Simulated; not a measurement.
# Single-point calculation of Si$_{2}$H$_{4}$O

Si$_{2}$H$_{4}$O, computed with RKS wB97M-V/def2-TZVPP.

The geometry comes from this level: PBE0-D4/def2-TZVP.

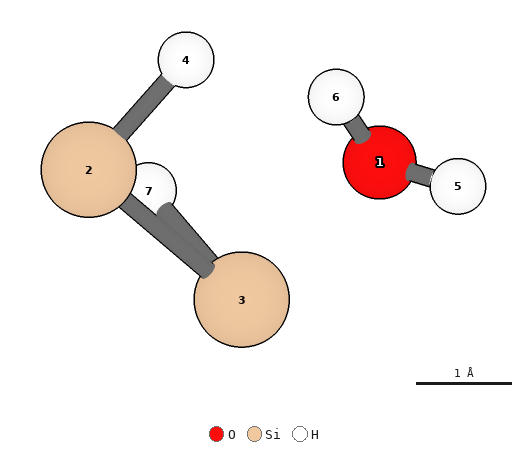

Fig. 1: The input geometry (ball-and-stick view, seen at a tilt; atoms are numbered from 1 in the order of the input).

The input
```yaml
crystal:
  periodic: [false, false, false]
  atoms:
    - {symbol: O, position_ang: [0.578431, 1.044406, -0.004436]}
    - {symbol: Si, position_ang: [-1.072109, -1.667980, 0.035688]}
    - {symbol: Si, position_ang: [0.662805, -0.659622, 1.126810]}
    - {symbol: H, position_ang: [-1.316274, -0.398366, -0.827500]}
    - {symbol: H, position_ang: [0.530784, 1.870059, 0.493010]}
    - {symbol: H, position_ang: [-0.268173, 0.892661, -0.476478]}
    - {symbol: H, position_ang: [0.616240, -1.501374, -0.323744]}
basis:
  gaussian: {orbitals: def2-TZVPP}
hamiltonian: {xc: {name: wB97M-V}}
```

Launched with:
```bash
dft run in.yaml --threads 2 --pin off --events-out ev --progress --plain --max-ram 4352MiB
```

Log
```
Functional definition: wB97M-V
  name "wB97M-V"
  cite "Mardirossian & Head-Gordon, J. Chem. Phys. 144, 214110 (2016) doi:10.1063/1.4952647"
  cite "Becke, J. Chem. Phys. 107, 8554 (1997) doi:10.1063/1.475007"
  cite "Vydrov & Van Voorhis, J. Chem. Phys. 133, 244103 (2010) doi:10.1063/1.3521275"
  # Of w^i u^j: cxij and so on, Table III.
  parameter omega = 0.3/bohr
  parameter cx = 0.15
  parameter cx01 = 1.007
  parameter cx10 = 0.259
  parameter css00 = 0.443
  parameter css04 = -1.437
  parameter css10 = -4.535
  parameter css20 = -3.390
  parameter css43 = 4.278
  parameter cos00 = 1.000
  parameter cos10 = 1.358
  parameter cos20 = 2.924
  parameter cos21 = -8.812
  parameter cos60 = -1.390
  parameter cos61 = 9.142
  parameter b = 6.0
  parameter c = 0.01
  gx(w, u) = 1 - cx + cx01*u + cx10*w
  gss(w, u) = css00 + css04*u^4 + css10*w + css20*w^2 + css43*w^4*u^3
  gos(w, u) = cos00 + cos10*w + (cos20 + cos21*u)*w^2 + (cos60 + cos61*u)*w^6
  exchange = spin_sum(e_x_unif_sr(omega)*gx(b97_w, b97_u_x)) + cx*exact_x_sr(omega) + exact_x_lr(omega)
  correlation = spin_sum(e_c_pw_mod_same_spin*gss(b97_w, b97_u_same))
      + integral(e_c_pw_mod_opposite_spin*gos(b97_w_opposite, b97_u_opposite)) + vv10(b, c)
969 factors; their error is unknown
215 factors; integrals over basis functions are off by at most 1.2e-5 eV
mean field evaluation 1: about -17861.6267 eV, gradient 3.9e1 eV
mean field evaluation 2: about -17861.5812 eV, gradient 4.2e1 eV
mean field evaluation 4: about -17864.3030 eV, gradient 1.2e0 eV
mean field evaluation 8: about -17864.3149 eV, gradient 4.8e-2 eV
mean field evaluation 16: about -17864.3217 eV, gradient 1.3e-4 eV
mean field -17864.32170620 eV, -656.5017138306 hartree, gradient 4.6e-5 eV, S^2 0.000000; 0 other end points of the search recorded, 0 dependent functions left out
reference -17864.32174727 eV, -656.5017153401 hartree; 20, 20 occupied and 151, 151 virtual orbitals, 969 factors
Total energy: -17864.32174727 eV, -656.5017153401 hartree
```

Summary

- outcome: converged
- total energy: −17864.3217 eV
- SCF solution under orbital rotations: stable
- hardware: 2 threads of Arm Neoverse V1, 23 GiB of memory available, shared host
- wall time: 8 s (CPU time 15 s)
- peak memory: 0.44 GiB
